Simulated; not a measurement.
# A wrong correction and its price: V_O(2) in ZnP₂O₆

An O vacancy (V_O(2)) in ZnP₂O₆ (C2/c), in a supercell of 72 atoms. The energies are PBEsol results of an electronic-structure code. The number in brackets tells inequivalent sites apart, in the order of the run's input. The same total energies are turned into formation energies twice: with the image charges screened by the host's static dielectric constant, and with no screening of the image charge.

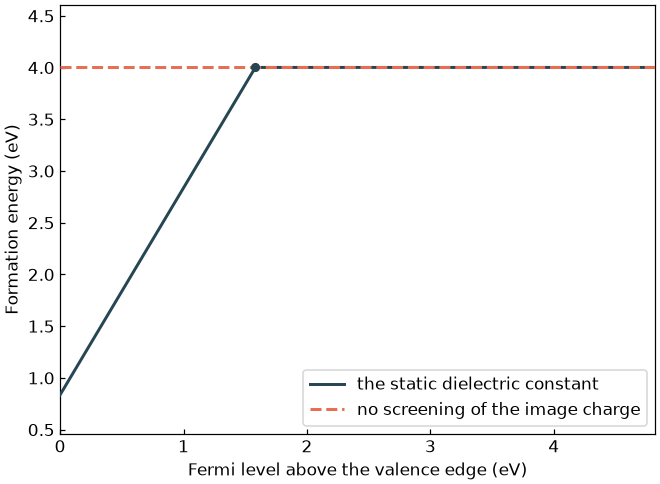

| charge state | static dielectric constant (eV) | no screening of the image charge (eV) | difference (eV) |
| --- | --- | --- | --- |
| +2 | 0.84 | 5.97 | 5.13 |
| +1 | 3.14 | 4.42 | 1.27 |
| 0 | 4.00 | 4.00 | 0.00 |

The image correction then takes the full Coulomb energy of point charges in vacuum; the state +2 shifts up by 5.13 eV, while the neutral one stays. The lowest states through the gap then read 0 in place of +2 → 0. Energies are for the Fermi level at the valence edge, with pure elements as references. Charge state −1 is left out, since by one of the two corrections a carrier would sit in a band there.

Values given without a source come from calculations.

Wall times in the study that this comes from, which may hold more runs than are used here, all on 4 threads of Arm Neoverse V1, shared host:

| run | level | formula | atoms | charge | k-mesh | cutoff | runs | wall time |
| --- | --- | --- | --- | --- | --- | --- | --- | --- |
| cell relaxation | PBEsol | ZnP2O6 | 18 | 0 | 5×5×6 | 420 eV | 1 | 2.2 min |
| DFPT phonons | PBEsol | ZnP2O6 | 18 | 0 | 4×4×5 | 420 eV | 1 | 12 min |
| relaxation of atoms | PBEsol, spin-polarised | Zn8P16O47 | 71 | -1 to +1 | 1×1×1 | 420 eV | 2 | 3.7 to 5.7 min each |
| relaxation of atoms | PBEsol | Zn8P16O47 | 71 | 0 to +2 | 1×1×1 | 420 eV | 2 | 2.4 to 3.8 min each |
| relaxation of atoms | PBEsol | ZnP2O6 | 36 | 0 | 1×1×2 | 420 eV | 1 | 10 s |
| SCF and bands | PBEsol | ZnP2O6 | 18 | 0 | 5×5×6 | 420 eV | 2 | 75 to 76 s each |
| SCF and fields at the nuclei, from a saved state | PBEsol, spin-polarised | Zn8P16O47 | 71 | -1 to +1 | 2×2×2 | 420 eV | 2 | 3.8 to 3.9 min each |
| SCF, from a saved state | PBEsol | Zn8P16O47 | 71 | 0 to +2 | 2×2×2 | 420 eV | 5 | 1.7 to 1.8 min each |
| SCF | PBEsol | ZnP2O6 | 36 | 0 | 2×2×4 | 420 eV | 1 | 27 s |
| place-levels (post-processing) | PBEsol | Zn8P16O47 | 71 | 0 | – | – | 1 | 0.56 s |
| place-levels (post-processing) (altered settings) | PBEsol | Zn8P16O47 | 71 | 0 | – | – | 1 | 0.54 s |

Each time is that of one step. Some steps read the files of earlier runs, which need not all be listed here.
